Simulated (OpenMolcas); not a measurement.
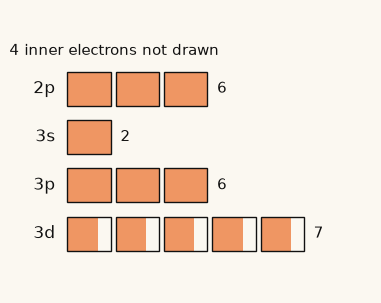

Fig. 1: The outer shells of the leading configuration of the lowest level: a box for each of the 2l + 1 orbitals, shaded by the share of the shell that is filled, with the electron count at the right.

**Run report: Ni³⁺, multiconfigurational calculation**

System: Ni³⁺, among 5 point charges of −2 e at 1.9 Å, trigonal bipyramid (D3h), axial distortion 1.27, whose field is part of the energies.
Method: state-averaged SS-CASPT2, IPEA shift 0.25, imaginary shift 0.1 hartree, closed shells 3s 3p correlated, active space 7 electrons in the shell 3d, basis ANO-RCC-VDZP, DKH2 scalar Hamiltonian, spin-orbit coupling by RASSI with atomic mean-field integrals (OpenMolcas).

Results in brief:

- outcome: converged
- energy of the lowest spin-free term: −1524.97999 hartree
- energy of the lowest spin-orbit level: −1524.98343 hartree
- CASPT2 correlation energy: −0.3697 hartree
- largest spread among components of a term: 84.0 cm⁻¹
- lowest reference weight: 0.946
- hardware: 1 thread of Arm Neoverse V1, 24 GiB of memory available, shared host
- wall time: 4.7 s

Remarks:

The components of ⁴E, which symmetry makes degenerate, are split by 84 cm⁻¹ in CASPT2. This is an artefact; the levels of such states rest on averages and are uncertain by about as much. Caveats: point charges lack covalency, field too small at true ligand charges; small active space favours high spin, ground spin may be wrong.

Input file:
```
&GATEWAY
Coord
1

Ni 0.0 0.0 0.0
Basis=ANO-RCC-VDZP
Group=NoSym
NoMove
AngMom=0.0 0.0 0.0
AMFI
XField
5 Angstrom 0
1.900000 0.000000 0.000000 -2.000000
-0.950000 1.645448 0.000000 -2.000000
-0.950000 -1.645448 0.000000 -2.000000
0.000000 0.000000 2.413000 -2.000000
0.000000 0.000000 -2.413000 -2.000000
&SEWARD
&RASSCF
FileOrb=start.orb
Symmetry=1
Spin=4
nActEl=7 0 0
Inactive=9
Ras2=5
CIRoot=10 10 1
SDav=10
CIMx=300
Iter=120 100
PrWF=0.3
OrbListing=Nothing
MaxOrb=0
>>> COPY $Project.JobIph JOB001
&RASSCF
FileOrb=start.orb
Symmetry=1
Spin=2
nActEl=7 0 0
Inactive=9
Ras2=5
CIRoot=40 40 1
SDav=40
CIMx=300
Iter=120 100
PrWF=0.3
OrbListing=Nothing
MaxOrb=0
>>> COPY $Project.JobIph JOB002
&RASSI
NrOfJobIphs=2 10 40
1 2 3 4 5 6 7 8 9 10
1 2 3 4 5 6 7 8 9 10 11 12 13 14 15 16 17 18 19 20 21 22 23 24 25 26 27
28 29 30 31 32 33 34 35 36 37 38 39 40
IphNames
JOB001
JOB002
EJob
SpinOrbit
DIPRint=1.0
SOCoupling=1000.0
Subsets=2
Property=9
'ANGMOM' 1 'ANGMOM' 2 'ANGMOM' 3 'MLTPL  1' 1 'MLTPL  1' 2 'MLTPL  1' 3
'AMFI' 1 'AMFI' 2 'AMFI' 3
SOProperty=3
'ANGMOM' 1 'ANGMOM' 2 'ANGMOM' 3
>>> COPY JOB001 $Project.JobIph
&CASPT2
Multistate=10 1 2 3 4 5 6 7 8 9 10
NoMult
Frozen=5
IPEA=0.25
Imaginary=0.1
MaxIter=60
WThr=0.0 0.3 0.05
PrWF=0.5
NoMix
>>> COPY JOB002 $Project.JobIph
&CASPT2
Multistate=40 1 2 3 4 5 6 7 8 9 10 11 12 13 14 15 16 17 18 19 20 21 22
23 24 25 26 27 28 29 30 31 32 33 34 35 36 37 38 39 40
NoMult
Frozen=5
IPEA=0.25
Imaginary=0.1
MaxIter=60
WThr=0.0 0.3 0.05
PrWF=0.5
NoMix
```

The file start.orb holds starting orbitals from an earlier step. A driver script formed the levels outside the program, from RASSI's spin-orbit matrix and the CASPT2 energies (for multi-state variants, the effective Hamiltonian), averaged over the components of each term or state. The log and the time are those of the CASPT2 step.

Command:
```bash
OMP_NUM_THREADS=1 MOLCAS_MEM=1689 MOLCAS_PROJECT=a pymolcas a.inp > a.log  # once for each step of the input, in one work folder
```

Log (extracts):
```
--- CASPT2 ---
Orbital specifications:
      -----------------------

      Symmetry species                           1
                                                 a
      Frozen orbitals                            5
      Inactive orbitals                          4
      Active orbitals                            5
      Secondary orbitals                        20
      Deleted orbitals                           0
      Number of basis functions                 34
Type of calculation                        SS-CASPT2
      Fock operator                              state-specific
      IPEA shift                                 0.25
      Real shift                                 0.00
      Imaginary shift                            0.10
      The input orbitals will be transformed to quasi-canonical
Reference energy:       -1524.6103256405
      E2 (Non-variational):      -0.3695811828
      Shift correction:          -0.0000843069
      E2 (Variational):          -0.3696654897
      Total energy:           -1524.9799911303
      Residual norm:              0.0000007597
      Reference weight:           0.95182
      Contributions to the CASPT2 correlation energy
      Active & Virtual Only:         -0.1477936551
      One Inactive Excited:          -0.1648458386
      Two Inactive Excited:          -0.0569416892
Reference energy:       -1524.6040928309
      E2 (Non-variational):      -0.3704563560
      Shift correction:          -0.0000858304
      E2 (Variational):          -0.3705421864
      Total energy:           -1524.9746350173
      Residual norm:              0.0000008046
      Reference weight:           0.95143
      Contributions to the CASPT2 correlation energy
      Active & Virtual Only:         -0.1481802379
      One Inactive Excited:          -0.1652680042
      Two Inactive Excited:          -0.0570081139
::    CASPT2 Root  1     Total energy:  -1524.97999113
::    CASPT2 Root  2     Total energy:  -1524.97463502
::    CASPT2 Root  3     Total energy:  -1524.97463489
::    CASPT2 Root  4     Total energy:  -1524.97197132
::    CASPT2 Root  5     Total energy:  -1524.97195773
::    CASPT2 Root  6     Total energy:  -1524.95995397
::    CASPT2 Root  7     Total energy:  -1524.96033656
::    CASPT2 Root  8     Total energy:  -1524.89127396
::    CASPT2 Root  9     Total energy:  -1524.89127274
::    CASPT2 Root 10     Total energy:  -1524.87407375
--- CASPT2 ---
Orbital specifications:
      -----------------------

      Symmetry species                           1
                                                 a
      Frozen orbitals                            5
      Inactive orbitals                          4
      Active orbitals                            5
      Secondary orbitals                        20
      Deleted orbitals                           0
      Number of basis functions                 34
Type of calculation                        SS-CASPT2
      Fock operator                              state-specific
      IPEA shift                                 0.25
      Real shift                                 0.00
      Imaginary shift                            0.10
      The input orbitals will be transformed to quasi-canonical
Reference energy:       -1524.5084814672
      E2 (Non-variational):      -0.3778886368
      Shift correction:          -0.0000867338
      E2 (Variational):          -0.3779753705
      Total energy:           -1524.8864568377
      Residual norm:              0.0000003262
      Reference weight:           0.95040
      Contributions to the CASPT2 correlation energy
      Active & Virtual Only:         -0.1501565590
      One Inactive Excited:          -0.1696629766
      Two Inactive Excited:          -0.0580691012
Reference energy:       -1524.5084814672
      E2 (Non-variational):      -0.3779084026
      Shift correction:          -0.0000866087
      E2 (Variational):          -0.3779950114
      Total energy:           -1524.8864764785
      Residual norm:              0.0000003270
      Reference weight:           0.95040
      Contributions to the CASPT2 correlation energy
      Active & Virtual Only:         -0.1502137161
      One Inactive Excited:          -0.1696255657
      Two Inactive Excited:          -0.0580691208
::    CASPT2 Root  1     Total energy:  -1524.88645684
::    CASPT2 Root  2     Total energy:  -1524.88647648
::    CASPT2 Root  3     Total energy:  -1524.88422185
::    CASPT2 Root  4     Total energy:  -1524.88419335
::    CASPT2 Root  5     Total energy:  -1524.88323308
::    CASPT2 Root  6     Total energy:  -1524.88323067
::    CASPT2 Root  7     Total energy:  -1524.88209843
::    CASPT2 Root  8     Total energy:  -1524.88135810
::    CASPT2 Root  9     Total energy:  -1524.88135815
::    CASPT2 Root 10     Total energy:  -1524.85484151
::    CASPT2 Root 11     Total energy:  -1524.85484115
::    CASPT2 Root 12     Total energy:  -1524.86833515
::    CASPT2 Root 13     Total energy:  -1524.85190124
::    CASPT2 Root 14     Total energy:  -1524.85190427
::    CASPT2 Root 15     Total energy:  -1524.86727771
::    CASPT2 Root 16     Total energy:  -1524.86727492
::    CASPT2 Root 17     Total energy:  -1524.85044274
::    CASPT2 Root 18     Total energy:  -1524.85041159
::    CASPT2 Root 19     Total energy:  -1524.84671352
::    CASPT2 Root 20     Total energy:  -1524.84673344
::    CASPT2 Root 21     Total energy:  -1524.84373354
::    CASPT2 Root 22     Total energy:  -1524.84373263
::    CASPT2 Root 23     Total energy:  -1524.85226864
::    CASPT2 Root 24     Total energy:  -1524.83905874
::    CASPT2 Root 25     Total energy:  -1524.84230392
::    CASPT2 Root 26     Total energy:  -1524.84230443
::    CASPT2 Root 27     Total energy:  -1524.84423436
::    CASPT2 Root 28     Total energy:  -1524.84424499
::    CASPT2 Root 29     Total energy:  -1524.77174628
::    CASPT2 Root 30     Total energy:  -1524.77171608
```

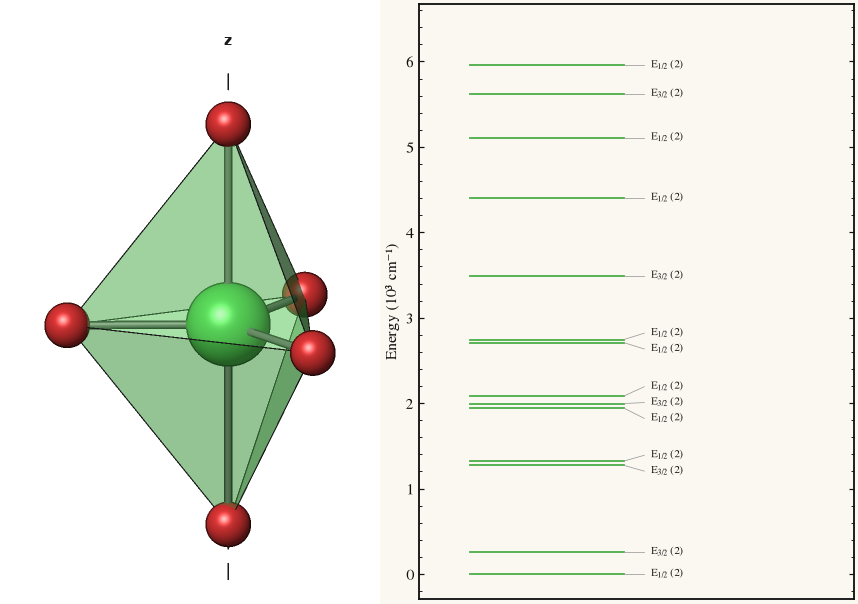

Fig. 2: Ni³⁺ (3d⁷) among 5 point charges of −2 e at 1.9 Å, arranged as: trigonal bipyramid (D3h), axial distortion 1.27, with its levels. Labels give the representation in O, Td, D4 or D3 as the site allows (double group for half-integer spin) where it could be assigned and, in brackets, the degeneracy; spin-free states, where drawn, share the zero of the spin-orbit levels. The ground level is E₁/₂, a Kramers doublet, 100 % from states of spin multiplicity 4. Its principal g values are 1.83, 6.33 and 6.33, easy-plane. The next level lies at 257 cm⁻¹ (E₃/₂).
